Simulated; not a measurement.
Consider Zn2SeS (model structure).

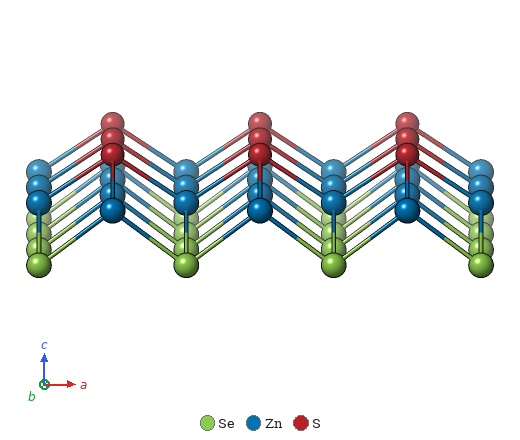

The structure (selenium green, zinc blue, sulfur red). 3×3×1 cells are drawn. Some periodic images of atoms are drawn too.

The cell holds 4 atoms: 1 Se, 2 Zn and 1 S. Cell: a = 4.046 Å, b = 4.046 Å, c = 29.613 Å, α = 90.0°, β = 90.0°, γ = 90.0°. The Se of the upper face replaced by S in a single layer of ZnSe. Vacuum lies along c.

```xyz
4
Lattice="4.0457 0.0000 0.0000 0.0000 4.0457 0.0000 0.0000 0.0000 29.6132" Properties=species:S:1:pos:R:3
Se    0.0000    0.0000    8.0311
Zn    0.0000    2.0228    9.5388
Zn    2.0228    0.0000    9.5388
S     2.0228    2.0228   10.8714
```

Method: DFT, PBE, plane-wave PAW, default files, with spin-orbit coupling, independent-particle optical response without local fields. Run with response mesh 12×12×1, line width 0.15 eV, cutoff 420 eV, fixed occupations, spin orbit on, geometry relaxed. Values taken over the cell's volume include its vacuum. Excitons and phonon-assisted transitions are missing, and so are local fields; PBE gaps are as a rule too small, which pulls the onset down and the polarisability up.

Q: Predict the absorbance of the free sheet against photon energy.

Light drives vertical transitions, so the absorption sets in only above the least direct gap, 2.34 eV, apart from the broadening. Distinct peaks of the absorbance of the free sheet, E ∥ x or y stand at 4.75 and 6.10 eV; the one at 6.1 eV is strongest. It passes 3 % of its top at 2.75 eV.

The absorbance of the free sheet, E ∥ x or y has structure finer than the step of the table below, so its rows give means over 1 eV, whole bins alone (the curve runs from 0 to 20 eV). Peaks (eV: height): 4.8: 14.7, 6.1: 20.3.

Absorbance of the free sheet, E ∥ x or y against photon energy; means over each step:

| photon energy (eV) | absorbance of the free sheet, E ∥ x or y (%) |
| --- | --- |
| 1 | 0 |
| 2 | 0.0141 |
| 3 | 1.78 |
| 4 | 7.65 |
| 5 | 10.6 |
| 6 | 15.3 |
| 7 | 15.9 |
| 8 | 9.39 |
| 9 | 6.39 |
| 10 | 4.27 |
| 11 | 3.34 |
| 12 | 3.16 |
| 13 | 2.99 |
| 14 | 2.21 |
| 15 | 2.22 |
| 16 | 2.44 |
| 17 | 1.99 |
| 18 | 2.00 |
| 19 | 1.86 |

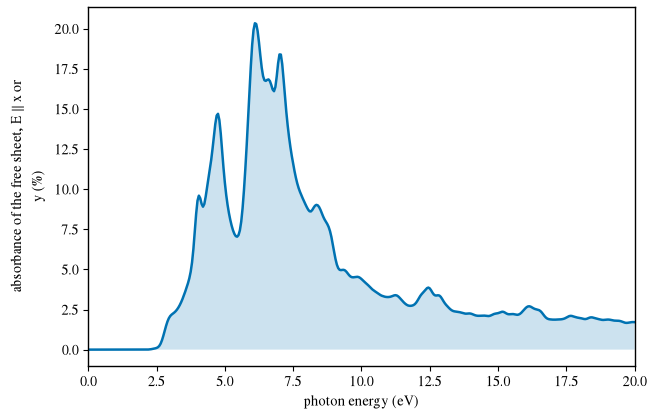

Absorbance of the free sheet, E ∥ x or y against photon energy.

The run (SCF and optical response, PBE, spin-orbit, Zn2SeS, 4 atoms, k-mesh 7×7×1, cutoff 420 eV, dense mesh 12×12×1) took 13 min on 4 threads of Intel Xeon Platinum 8488C (Sapphire Rapids), shared host.

[Logs are printed without paths, hosts, clocks, repeated set-up lines and the standing remarks that a program may print on its own settings, such as how far it seeks lower states.]

[Hosts, paths, dates, database ids (printed as entryN), source tags and the programs' standing remarks are cut or masked in the printed files.]
